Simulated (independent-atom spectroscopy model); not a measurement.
# Characterising YbPb on paper

Aim: from the formula and density of YbPb, work out its X-ray refractive index, its fluorescence spectrum, its photoelectron survey and its electron mean free paths.

The numbers are computed with independent-atom spectroscopy model (version 2): independent atoms, textbook formulas over atomic cross sections; no chemical shifts or fine structure; level and line energies, yields and scattering factors come from tables.

### 1 Composition and density

* formula: YbPb
* density: 10.992 g/cm³ (from a deposited cell)
* molar mass: 380.25 g/mol
* atoms per volume: 34.8 per nm³

```
element  atoms (%)  mass (%)
     Yb       50.0      45.5
     Pb       50.0      54.5
```

### 2 δ and β against photon energy

Model: refractive index n = 1 - delta + i beta from Henke atomic scattering factors, independent atoms (rough under about 100 eV); 1/e length of the intensity, critical angle sqrt(2 delta) where beta is under 0.3 delta.

Settings:

```json
{
  "elements": ["Yb", "Pb"],
  "counts": [1, 1],
  "density": 10.992,
  "photon_energy": [57.3, 114.0, 524.9, 929.7, 1253.6, 2293.2, 2984.3, 12398.4, 12700.0]
}
```

Units: density in g/cm³, photon_energy in eV.

Values from the result record (blanks as "-"):

```text
{
  "status": "converged",
  "delta": [0.049469, 0.033204, 0.0028099, 0.0012493, 0.00071952, 0.00024341, 0.00016643, 1.1084e-05, 1.0488e-05],
  "beta": [0.11622, 0.02162, 0.0022476, 0.00060911, 0.00025078, 9.1542e-05, 6.8825e-05, 1.1358e-06, 1.0417e-06],
  "attenuation_length [um]": [0.014816, 0.040031, 0.083629, 0.17423, 0.31384, 0.47, 0.48036, 7.0066, 7.4576],
  "critical_angle [deg]": ["-", "-", "-", "-", "-", "-", "-", 0.26976, 0.26241],
  "electron_density [1/A^3]": 2.6461
}
```

The same by photon energy:

```
energy (eV)   λ (nm)         δ         β    β/δ  1/e length (μm)
     57.300    21.64    0.0495     0.116    2.3           0.0148
     114.00    10.88    0.0332    0.0216   0.65           0.0400
     524.90    2.362   0.00281   0.00225   0.80           0.0836
     929.70    1.334   0.00125  6.09e-04   0.49            0.174
     1253.6   0.9890  7.20e-04  2.51e-04   0.35            0.314
     2293.2   0.5407  2.43e-04  9.15e-05   0.38            0.470
     2984.3   0.4155  1.66e-04  6.88e-05   0.41            0.480
      12398   0.1000  1.11e-05  1.14e-06   0.10             7.01
      12700  0.09763  1.05e-05  1.04e-06  0.099             7.46
```

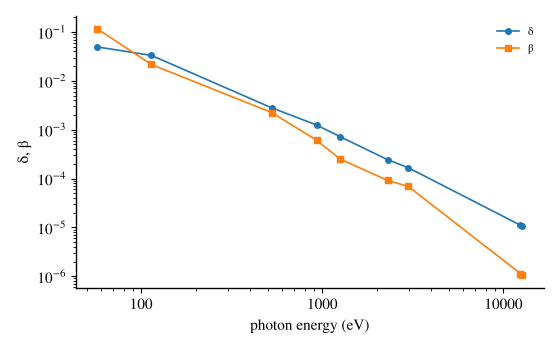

δ and β at the energies asked; the lines only join the points, and edges between them don't show.

### 3 Fluorescence lines

Model: primary fluorescence of a thick sample under monochromatic X-rays (Sherman equation, cascade cross sections of xraylib); no secondary enhancement or detector response; lines over 1 keV and 0.3 percent, close pairs merged; depth is the 1/e depth of the way in and out.

Settings:

```json
{
  "elements": ["Yb", "Pb"],
  "counts": [1, 1],
  "density": 10.992,
  "photon_energy": 8.048,
  "incidence_angle": 45,
  "take_off_angle": 45
}
```

Units: density in g/cm³, photon_energy in keV, incidence_angle in degrees, take_off_angle in degrees.

Values from the result record (blanks as "-"):

```text
{
  "status": "converged",
  "line_element": ["Yb", "Yb", "Pb", "Pb"],
  "line_name": ["Ma1+2", "Mb", "Ma1+2", "Mb"],
  "line_energy [keV]": [1.5215, 1.57, 2.3474, 2.4444],
  "line_intensity [% of strongest]": [30.409, 5.7597, 100.0, 60.508],
  "line_depth [um]": [0.31683, 0.2156, 0.33009, 0.34878]
}
```

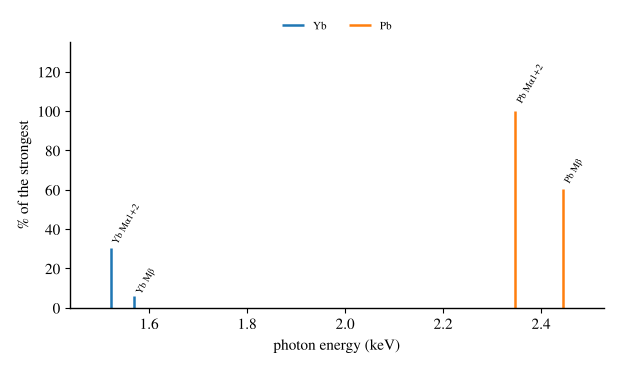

Stick spectrum (XRF), without widths or background.

### 4 XPS survey

Model: photoelectron survey: area = atoms x Dirac-Hartree-Slater cross section x dipole angular factor (unpolarised) x TPP-2M path with the stated gap; tabulated elemental binding energies, no chemical shifts, flat transmission; full shells over 14 eV, above 150 eV kinetic energy and 1 percent.

Settings:

```json
{
  "elements": ["Yb", "Pb"],
  "counts": [1, 1],
  "density": 10.992,
  "photon_energy": 1486.7,
  "source_analyser_angle": 45,
  "valence_electrons": 12,
  "tpp_gap_parameter": 0.0
}
```

Units: density in g/cm³, photon_energy in eV, source_analyser_angle in degrees, tpp_gap_parameter in eV.

Values from the result record (blanks as "-"):

```text
{
  "status": "converged",
  "peak_element": ["Pb", "Pb", "Yb", "Yb", "Yb", "Pb", "Pb", "Pb", "Pb", "Pb", "Yb", "Yb", "Yb", "Yb", "Pb", "Pb", "Yb", "Pb", "Pb", "Pb"],
  "peak_orbital": ["5d5/2", "5d3/2", "5p3/2", "5p1/2", "5s", "5p3/2", "5p1/2", "4f7/2", "4f5/2", "5s", "4d5/2", "4d3/2", "4p3/2", "4p1/2", "4d5/2", "4d3/2", "4s", "4p3/2", "4p1/2", "4s"],
  "peak_binding [eV]": [18.1, 20.7, 24.1, 30.3, 52.0, 83.3, 106.4, 136.9, 141.7, 147.0, 182.4, 191.2, 339.7, 388.7, 412.2, 434.3, 480.5, 643.5, 761.9, 891.8],
  "peak_area [% of strongest]": [12.736, 9.1279, 4.5381, 2.1592, 2.2166, 10.123, 3.9095, 100.0, 78.393, 3.7783, 60.002, 41.655, 30.132, 12.584, 85.497, 58.439, 9.5911, 34.637, 10.301, 7.8095]
}
```

With kinetic energies (work function left out):

```
    peak  binding (eV)  kinetic (eV)  area (%)
Pb 5d5/2          18.1        1468.6      12.7
Pb 5d3/2          20.7        1466.0      9.13
Yb 5p3/2          24.1        1462.6      4.54
Yb 5p1/2          30.3        1456.4      2.16
   Yb 5s          52.0        1434.7      2.22
Pb 5p3/2          83.3        1403.4      10.1
Pb 5p1/2         106.4        1380.3      3.91
Pb 4f7/2         136.9        1349.8       100
Pb 4f5/2         141.7        1345.0      78.4
   Pb 5s         147.0        1339.7      3.78
Yb 4d5/2         182.4        1304.3      60.0
Yb 4d3/2         191.2        1295.5      41.7
Yb 4p3/2         339.7        1147.0      30.1
Yb 4p1/2         388.7        1098.0      12.6
Pb 4d5/2         412.2        1074.5      85.5
Pb 4d3/2         434.3        1052.4      58.4
   Yb 4s         480.5        1006.2      9.59
Pb 4p3/2         643.5         843.2      34.6
Pb 4p1/2         761.9         724.8      10.3
   Pb 4s         891.8         594.9      7.81
```

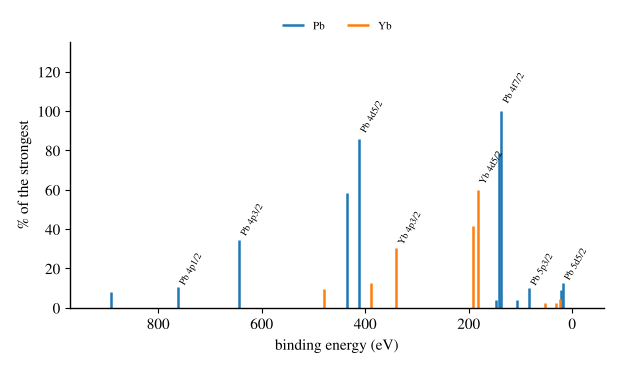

Stick spectrum (XPS), without widths or background.

### 5 Inelastic and elastic paths

Model: electron mean free paths: inelastic by TPP-2M with the stated gap parameter, elastic and transport from Dirac partial-wave cross sections of free atoms, attenuation length as the inelastic path times 1 - 0.738 albedo.

Settings:

```json
{
  "elements": ["Yb", "Pb"],
  "counts": [1, 1],
  "density": 10.992,
  "electron_energy": [100.0, 300.0, 726.0, 765.0, 2000.0, 3000.0, 8000.0, 10000.0],
  "valence_electrons": 12,
  "tpp_gap_parameter": 0.0
}
```

Units: density in g/cm³, electron_energy in eV, tpp_gap_parameter in eV.

Values from the result record (blanks as "-"):

```text
{
  "status": "converged",
  "inelastic [nm]": [0.54327, 0.87977, 1.5807, 1.6412, 3.3919, 4.6804, 10.467, 12.623],
  "elastic [nm]": [0.29161, 0.50423, 0.83554, 0.85771, 1.3835, 1.7047, 2.9063, 3.2912],
  "transport [nm]": [1.524, 2.7106, 3.3338, 3.4574, 8.194, 13.187, 48.676, 66.286],
  "albedo": [0.26279, 0.24504, 0.32164, 0.32189, 0.29276, 0.26195, 0.17699, 0.15997],
  "attenuation_length [nm]": [0.43791, 0.72067, 1.2055, 1.2513, 2.6591, 3.7756, 9.1003, 11.133],
  "plasmon_energy [eV]": 16.962
}
```

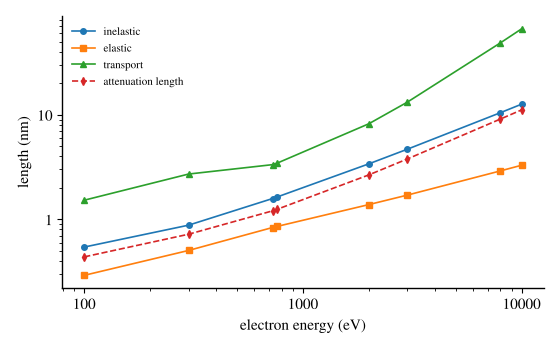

Mean free paths and the attenuation length against electron energy.

### 6 Outcome

| quantity | value |
| --- | --- |
| δ, β at 12700 eV | 1.05e-05, 1.04e-06 |
| 1/e length at 12700 eV | 7.46 μm |
| critical angle there | 0.262° |
| strongest fluorescence line | Pb Mα1+2, 2.347 keV |
| depth of that line | 0.330 μm |
| strongest photoelectron peak | Pb 4f7/2, 136.9 eV |
| inelastic path at 765.0 eV | 1.64 nm |
| attenuation length there | 1.25 nm |
| free-electron plasmon energy | 17.0 eV |

**Reading.** The 1/e length at 12700 eV is 500 times that at 57.30 eV. In the fluorescence the strongest is Pb Mα1+2 at 2.347 keV; Pb gives 82 % of the summed signal with 50 % of the atoms. In the survey the strongest is Pb 4f7/2 at 136.9 eV; Pb gives 72 % of the summed signal with 50 % of the atoms. Pb 4d5/2 follows closely at 85 %. Three attenuation lengths at 765.0 eV make 3.8 nm, the depth that gives 95 % of the signal at normal exit. Above that the inelastic path grows about as energy to the power 0.79. These are estimates from free-atom data; close to edges a real sample differs.
